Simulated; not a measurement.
# Os: superlattices, part 2 of 4

The question, for Os: the formation energy and gap of short-period superlattices.

DFT PBE, scalar-relativistic, plane waves, PAW.

**9. More of the same log: superlattice of 2 and 2 planes along [0 0 1]**

Output, continued:

```text
iter 5 did not close the SCF: its close was put off for the readings that it lacked (scf_convergence_deferred on its scf_iter line)
SCF iter   5: F=-44505.435912 eV  HF=-44505.435912 eV  |F-HF|=2.46e-9  |Δ(HF+E_count)|=   2.76e-8  Δρ=2.99e-6  dr2=5.23e-9  ethr=2.45e-10  ⟨swp⟩=2.0  Hψ=5186  notcnv=0
SCF iter   6: F=-44505.435912 eV  HF=-44505.435912 eV  |F-HF|=1.09e-10  |Δ(HF+E_count)|=  9.24e-10  Δρ=6.00e-7  dr2=2.25e-10  ethr=8.43e-12  ⟨swp⟩=4.6  Hψ=19327  notcnv=0
SCF 6 converged in 6 iterations: F = -44505.435912 eV  dr2 = 2.25e-10
relax step   6: F+E_penalty+E_count = -44505.43591245 eV  Δ(F+E_penalty+E_count) = -4.392e-4 eV  max|allowed force component| = 5.270e-3 eV/Å  Δτ_max = 0.0029 Å  P = -0.066 GPa  Ω = 58.416 Å³  energy of the carried Pulay correction = +2.171e-5 eV  (6 SCF iters, dr2 threshold 4.00e-7 eV, accepted)
Crystal: 4 atoms, lattice volume = 58.406 Å³
iter 1 solved again at ethr=8.97e-9 eV; its pass at ethr=3.10e-3 eV (dr2=5.56e-6 eV) is discarded
SCF iter   1: F=—  HF=-44505.435917 eV  |F-HF|=—  |Δ(HF+E_count)|=         —  Δρ=4.55e-5  dr2=5.67e-6  ethr=8.97e-9  ⟨swp⟩=2.1  Hψ=14010  notcnv=0
preconditioner: auto → Kerker (q_TF=auto, 2.756 Å⁻¹)  [metal: Δε(μ)=0.005 eV  Ē_g=5.965 eV  σ=0.100 eV  W_gap=0.03  n_scr=24 (ndim 8)  ℏωp=26.6 eV  f_vac=0.000  D(μ)=3.32/eV (n_scr^D=38)]
SCF iter   2: F=—  HF=-44505.435925 eV  |F-HF|=—  |Δ(HF+E_count)|=   8.59e-6  Δρ=2.63e-5  dr2=2.11e-6  ethr=8.97e-9  ⟨swp⟩=1.0  Hψ=3800  notcnv=0
SCF iter   3: F=—  HF=-44505.435925 eV  |F-HF|=—  |Δ(HF+E_count)|=   1.36e-7  Δρ=3.12e-6  dr2=2.24e-8  ethr=3.40e-9  ⟨swp⟩=1.0  Hψ=3801  notcnv=0
iter 4 did not close the SCF: its close was put off for the readings that it lacked (scf_convergence_deferred on its scf_iter line)
SCF iter   4: F=-44505.435925 eV  HF=-44505.435925 eV  |F-HF|=8.59e-10  |Δ(HF+E_count)|=   3.15e-9  Δρ=7.52e-7  dr2=1.03e-9  ethr=3.62e-11  ⟨swp⟩=2.5  Hψ=5223  notcnv=0
iter 5 did not close the SCF: its close was put off for the readings that it lacked (scf_convergence_deferred on its scf_iter line)
SCF iter   5: F=-44505.435925 eV  HF=-44505.435925 eV  |F-HF|=2.91e-11  |Δ(HF+E_count)|=  1.24e-10  Δρ=1.75e-7  dr2=2.20e-11  ethr=1.66e-12  ⟨swp⟩=2.1  Hψ=4821  notcnv=0
SCF iter   6: F=-44505.435925 eV  HF=-44505.435925 eV  |F-HF|=1.46e-11  |Δ(HF+E_count)|=  1.46e-11  Δρ=4.12e-8  dr2=2.05e-12  ethr=1.00e-12  ⟨swp⟩=4.0  Hψ=15547  notcnv=0
SCF 7 converged in 6 iterations: F = -44505.435925 eV  dr2 = 2.05e-12
relax step   7: F+E_penalty+E_count = -44505.43592526 eV  Δ(F+E_penalty+E_count) = -1.281e-5 eV  max|allowed force component| = 1.634e-4 eV/Å  Δτ_max = 0.0003 Å  P = -0.002 GPa  Ω = 58.406 Å³  energy of the carried Pulay correction = +2.981e-5 eV  (6 SCF iters, accepted)
Initial wavefunctions: pseudopotential atomic-orbital guess (no wavefunctions were taken with the density)
iter 1 solved again at ethr=4.35e-8 eV; its pass at ethr=3.10e-3 eV (dr2=2.70e-5 eV) is discarded
SCF iter   1: F=—  HF=-44505.435901 eV  |F-HF|=—  |Δ(HF+E_count)|=         —  Δρ=5.03e-5  dr2=5.58e-8  ethr=4.35e-8  ⟨swp⟩=3.6  Hψ=22391  notcnv=0
SCF iter   2: F=—  HF=-44505.435912 eV  |F-HF|=—  |Δ(HF+E_count)|=   1.13e-5  Δρ=2.57e-5  dr2=1.45e-8  ethr=8.99e-11  ⟨swp⟩=2.0  Hψ=6242  notcnv=0
SCF iter   3: F=—  HF=-44505.435913 eV  |F-HF|=—  |Δ(HF+E_count)|=   5.04e-7  Δρ=6.98e-7  dr2=1.17e-10  ethr=2.34e-11  ⟨swp⟩=2.2  Hψ=6686  notcnv=0
iter 4 did not close the SCF: its close was put off for the readings that it lacked (scf_convergence_deferred on its scf_iter line)
SCF iter   4: F=-44505.435913 eV  HF=-44505.435913 eV  |F-HF|=1.46e-11  |Δ(HF+E_count)|=  5.82e-11  Δρ=1.79e-7  dr2=6.41e-12  ethr=1.00e-12  ⟨swp⟩=1.0  Hψ=3800  notcnv=0
iter 5 did not close the SCF: its close was put off for the readings that it lacked (scf_convergence_deferred on its scf_iter line)
SCF iter   5: F=-44505.435913 eV  HF=-44505.435913 eV  |F-HF|=7.28e-12  |Δ(HF+E_count)|=    0.00e0  Δρ=1.59e-8  dr2=7.02e-14  ethr=1.00e-12  ⟨swp⟩=1.0  Hψ=3800  notcnv=0
iter 6 did not close the SCF: its close was put off for the readings that it lacked (scf_convergence_deferred on its scf_iter line)
SCF iter   6: F=-44505.435913 eV  HF=-44505.435913 eV  |F-HF|=2.18e-11  |Δ(HF+E_count)|=  7.28e-12  Δρ=2.23e-9  dr2=2.57e-15  ethr=1.00e-12  ⟨swp⟩=1.0  Hψ=3800  notcnv=0
iter 7 did not close the SCF: its close was put off for the readings that it lacked (scf_convergence_deferred on its scf_iter line)
SCF iter   7: F=-44505.435913 eV  HF=-44505.435913 eV  |F-HF|=7.28e-12  |Δ(HF+E_count)|=  2.18e-11  Δρ=4.71e-10  dr2=3.29e-16  ethr=1.00e-12  ⟨swp⟩=1.0  Hψ=3800  notcnv=0
SCF iter   8: F=-44505.435913 eV  HF=-44505.435913 eV  |F-HF|=7.28e-12  |Δ(HF+E_count)|=    0.00e0  Δρ=1.66e-10  dr2=2.26e-17  ethr=1.00e-12  ⟨swp⟩=1.2  Hψ=8021  notcnv=0
SCF 8 converged in 8 iterations: F = -44505.435913 eV  dr2 = 2.26e-17
relax step   8: F+E_penalty+E_count = -44505.43591261 eV  Δ(F+E_penalty+E_count) = +1.264e-5 eV  max|allowed force component| = 1.703e-4 eV/Å  Δτ_max = 0.0000 Å  P = -0.002 GPa  Ω = 58.406 Å³  stress off target by 2.58e-3 GPa  SCF on the basis re-selected at this cell (its energy is not comparable with the rows above)  (8 SCF iters)
basis re-selected at this cell: Δ(F+E_penalty+E_count) = +1.264e-5 eV, ΔP = +0.000 GPa vs the last step (what re-selecting the basis moved, of the pressure what is left beyond the Pulay correction that the steps carried, after the strain that the cell walked since its last selection, with what the two solves' SCF thresholds leave and, on support functions, any second-order correction that the steps lacked; it is no measure of the basis error at this ecutwfc). This SCF's stress stands 2.58e-3 GPa from its target on what of the cell is left free (relax.cell.stress_tol is 5.00e-2 GPa) and its largest allowed force component is 1.70e-4 eV/Å (relax.f_tol is 1.00e-2 eV/Å): within both
SCF converged after 8 iterations
Free energy (F): -44505.435913 eV
Harris-Foulkes:  -44505.435913 eV  (|F-HF|=7.28e-12)
Internal energy: -44505.419290 eV  (E = F + TS)
E sigma→0 (E₀):  -44505.427601 eV
Entropy (-TS):   -0.016623 eV (-4.156 meV/atom)
Fermi energy:    24.467957 eV
--- Per-component energies (eV) ---
  E_band       = -305.165971
  E_kinetic    = 2204.218100
  E_local      = -3199.374975  (includes V_loc(G=0)·N_el)
  E_nonlocal   = 92.371626
  E_hartree    = 1239.501766
  E_xc         = -1341.238319
  E_vxc        = -1176.098964  (∫ρ·V_xc dr)
  E_paw        = -35341.121729  (= ΣΔE_a)
  E_vpaw       = -705.284971  (= ΣTr[D̂ρ^β])
  E_aug_tail   = -0.000318  (compensation charges beyond the density's cutoff)
  E_ewald      = -8159.775439
  E_smearing   = -0.016623  (= −TS)
  E_closure    = 0.000000  (closes the sum)
  Σ components = -44505.435913   (vs F -44505.435913, Δ=0.00e0)
--- Forces (eV/Å), atoms counted from 1 ---
  atom   1  Os     0.00000000    -0.00000000     0.00017033
  atom   2  Os    -0.00000000     0.00000000    -0.00017033
  atom   3  Re     0.00000000    -0.00000000    -0.00000816
  atom   4  Re    -0.00000000     0.00000000     0.00000816
  max |Σ_I F_I| component: 1.85e-17 eV/Å
--- Stress (GPa, compression-positive) ---
       -0.002583      -0.000000       0.000000
       -0.000000      -0.002583      -0.000000
        0.000000      -0.000000      -0.000606
  P = ⅓ Tr σ = -0.0019 GPa (-0.019 kbar)
--- Band table (eV; the first three rows and the last of 100) ---
  k-point 0: bands = ["-61.9039", "-61.8551", "-55.4687", "-55.4168", "-21.6142", "-21.1011", "-21.0133", "-21.0133", "-20.9350", "-20.9350", "-17.6846", "-17.1251", "-16.9048", "-16.9048", "-16.8301", "-16.8301", "14.1779", "16.5025", "16.6389", "17.4434", "21.3342", "21.6124", "21.6124", "21.7149", "21.7949", "21.7949", "22.4716", "22.6186", "22.6186", "23.1367", "23.1367", "23.7641", "23.7641", "24.8044", "25.8100", "25.8100", "26.4039", "26.4039"]
  k-point 1: bands = ["-61.9039", "-61.8551", "-55.4687", "-55.4168", "-21.6132", "-21.1024", "-21.0133", "-21.0133", "-20.9350", "-20.9350", "-17.6819", "-17.1274", "-16.9048", "-16.9048", "-16.8301", "-16.8301", "14.3575", "15.7454", "17.0968", "17.5214", "21.5052", "21.5818", "21.5818", "21.8238", "21.8238", "22.0225", "22.4076", "22.5931", "22.5931", "23.1014", "23.1014", "23.9815", "23.9815", "24.2427", "25.4007", "25.4007", "26.6037", "26.6037"]
  k-point 2: bands = ["-61.9039", "-61.8551", "-55.4687", "-55.4168", "-21.6123", "-21.1037", "-21.0133", "-21.0133", "-20.9350", "-20.9350", "-17.6791", "-17.1296", "-16.9048", "-16.9048", "-16.8301", "-16.8301", "14.7280", "15.1234", "17.2142", "17.6086", "21.5625", "21.5625", "21.6891", "21.8325", "21.8325", "22.2121", "22.6115", "22.6115", "22.9750", "23.0270", "23.0270", "23.1765", "24.3394", "24.3394", "24.9435", "24.9435", "26.7173", "26.7173"]
  k-point 99: bands = ["-61.8236", "-61.8236", "-55.3614", "-55.3614", "-21.5276", "-21.5276", "-21.5176", "-21.3563", "-21.1602", "-21.1602", "-17.5664", "-17.5664", "-17.5626", "-17.3990", "-17.1909", "-17.1909", "18.9528", "19.3665", "19.3665", "19.4177", "19.7296", "19.7296", "20.3057", "20.8672", "21.6601", "21.6601", "21.8638", "21.8638", "23.3735", "23.9517", "25.4434", "25.7462", "26.4080", "26.4080", "27.3409", "27.3409", "30.7588", "30.7588"]
--- Relaxed structure (7 steps of the walk, 6 accepted, 1 SCFs on fresh bases) ---
  F+E_penalty+E_count = -44505.43591261 eV   max|allowed force component| = 1.703e-4 eV/Å   (the final SCF, on the basis selected at the relaxed cell)
  cell:  # Å, volume = 58.4063 Å³
    - [2.7660079009331984, 1.1114331819157354e-35, 4.736308256721411e-19]
    - [-1.3830039504665992, 2.395433109276621, -2.36815412836066e-19]
    - [1.4971734540169884e-18, 7.618199313464915e-33, 8.815000206609328]
  atoms:
    - { symbol: Os, position: [0.3333333333333333, 0.6666666666666666, 0.12573920712459713] }
    - { symbol: Os, position: [0.6666666666666666, 0.3333333333333333, 0.3742607928754029] }
    - { symbol: Re, position: [0.3333333333333333, 0.6666666666666666, 0.6212067846611354] }
    - { symbol: Re, position: [0.6666666666666666, 0.3333333333333333, 0.8787932153388647] }
--- Löwdin populations: 4 sites ---
  site symbol       q [e]
     0     Os     15.8097
     1     Os     15.8097
     2     Re     14.8457
     3     Re     14.8457
  spilling = 0.011118 (of n_electrons = 62.000000)
```

Run time: 19 s. Hardware: 2 threads of AMD EPYC 9R45 (Zen 5), shared host; peak memory 0.52 GiB.

The steps of the relaxation:

| step | energy from step 1 (eV/cell) | largest force component (eV/Å) | pressure (GPa) | volume (Å³) |
| --- | --- | --- | --- | --- |
| 1 | 0.0000 | 0.6419 | -0.22 | 58.44 |
| 2x | 0.0113 | 0.5557 | 1.81 | 58.20 |
| 3 | -0.0244 | 0.0413 | 0.32 | 58.36 |
| 4 | -0.0246 | 0.0527 | -0.70 | 58.50 |
| 5 | -0.0249 | 0.0661 | 0.69 | 58.30 |
| 6 | -0.0254 | 0.0053 | -0.07 | 58.42 |
| 7 | -0.0254 | 0.0002 | 0.00 | 58.41 |
| 8 | -0.0254 | 0.0002 | 0.00 | 58.41 |

Step 1 is the start. Step 8 repeats the geometry before on a plane-wave basis chosen anew for that cell, so the energy can jump there without any move; the table keeps such jumps. 1 step was tried and not accepted (marked x).

| input's cell | before | after | change |
| --- | --- | --- | --- |
| a (Å) | 2.774 | 2.766 | -0.3 % |
| b (Å) | 2.774 | 2.766 | -0.3 % |
| c (Å) | 8.769 | 8.815 | +0.5 % |
| volume (Å³/atom) | 14.61 | 14.60 | -0.1 % |

The largest move, 0.03 Å, apart from the change of the cell, is shared by several atoms, Re3 among them.

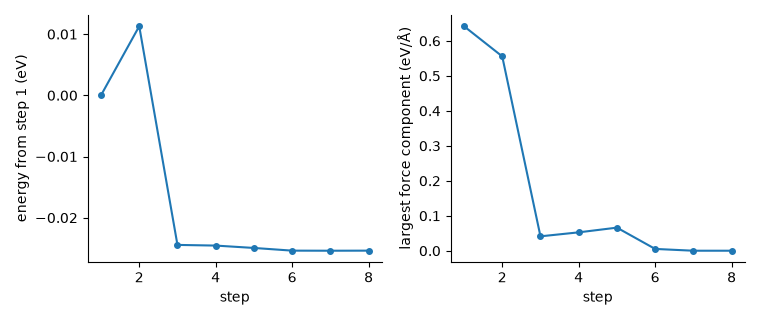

How energy and force went from step to step.

Per atom:

| atom | Löwdin electrons |
| --- | --- |
| Os1 | 15.81 |
| Os2 | 15.81 |
| Re3 | 14.85 |
| Re4 | 14.85 |

The Löwdin counts miss 0.69 of the 62 electrons, which the atomic orbitals do not span, so they are no charges.

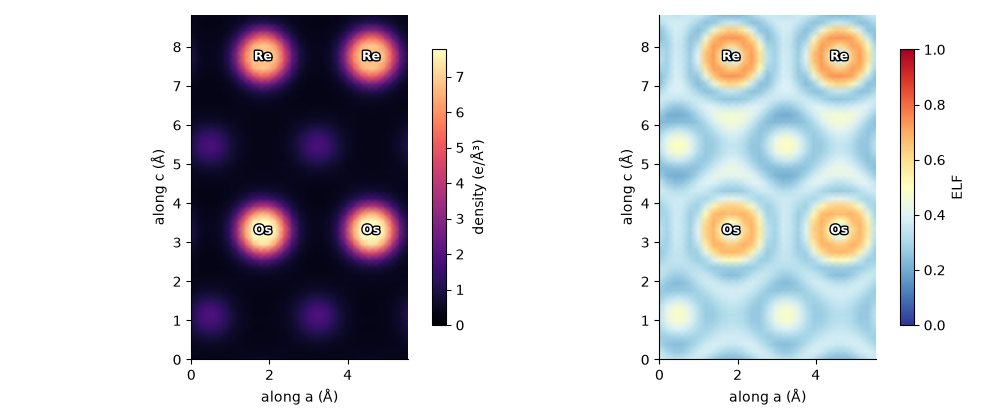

Density (left) and ELF (right) in a lattice plane of the grid's cell (edges 2.77 and 8.82 Å, at 0.333 of the third edge), which holds Os and Re. Only atoms in the plane are labelled. Both are smooth fields of the valence electrons: close to the nuclei they are not physical.

The highest ELF values outside the cores: 0.49 between the atoms, 1.6 Å from Re.

Derived from the relaxed structure:

```
formation energy (meV/atom) : -45.9
volume (Å³/atom)            : 14.60
gap on the mesh (eV)        : 0
```

**10. The 4/2 superlattice along [001]**

m/n counts planes of the exchanged element. Cell and atoms relax; the formation energy counts from both relaxed end members (-11384.5457 eV an atom, and -10868.0763 eV an atom for Re).

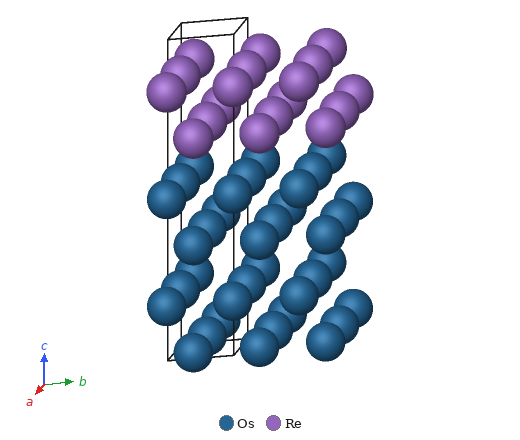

The cell before any run, seen slightly off an axis (osmium blue, rhenium purple). 3×3×1 cells are drawn; atoms on the faces stand again on the opposite ones.

**11. Relaxing it**

File input.yaml:

```yaml
crystal:
  lattice:
    - [2.7670083115, 0.0, 0.0]
    - [-1.3835041558, 2.3962994903, 0.0]
    - [0.0, 0.0, 13.1200013803]
  atoms:
    - { symbol: Os, position: [0.3333333333, 0.6666666667, 0.0833333333] }
    - { symbol: Os, position: [0.6666666667, 0.3333333333, 0.25] }
    - { symbol: Os, position: [0.3333333333, 0.6666666667, 0.4166666667] }
    - { symbol: Os, position: [0.6666666667, 0.3333333333, 0.5833333333] }
    - { symbol: Re, position: [0.3333333333, 0.6666666667, 0.75] }
    - { symbol: Re, position: [0.6666666667, 0.3333333333, 0.9166666667] }
basis:
  ecutwfc: 420
kpoints:
  mp_grid: { grid: [15, 15, 4] }
hamiltonian:
  xc: pbe
scf:
  occupations: { method: gaussian, width: 0.1 }
output:
  forces: true
  stress: true
  eigenvalues: true
  populations: true
  write_density: true
  write_potential: true
  elf: true
  volumetric_format: npy
relax:
  adjacent_minimum: "off"
  f_tol: 0.01
  max_steps: 45
  cell: { stress_tol: 0.05 }
```

The run is started by

```
dft run input.yaml --threads 2 --pin off --max-ram 5120MiB --backend cpu --events-out ev --progress --plain --runs-dir out
```

The log of the run (excerpt; [...] marks lines left out):

```text
Warning: RAYON_NUM_THREADS=2 ignored (pool sized by the plan → 2); use --threads N
[...]
[... 4 set-up lines as earlier in the session ...]
[...]
Crystal: 6 atoms, lattice volume = 86.993 Å³
[...]
relax step   5: F+E_penalty+E_count = -67274.52902850 eV  Δ(F+E_penalty+E_count) = -3.212e-4 eV  max|allowed force component| = 3.790e-2 eV/Å  Δτ_max = 0.0021 Å  P = -0.031 GPa  Ω = 86.971 Å³  energy of the carried Pulay correction = +1.570e-5 eV  (8 SCF iters, accepted)
[...]
SCF iter   1: F=—  HF=-67274.529139 eV  |F-HF|=—  |Δ(HF+E_count)|=         —  Δρ=2.69e-4  dr2=4.24e-4  ethr=4.62e-7  ⟨swp⟩=1.1  Hψ=16835  notcnv=0
[...]
```

(Part 2 of 4 ends here.)
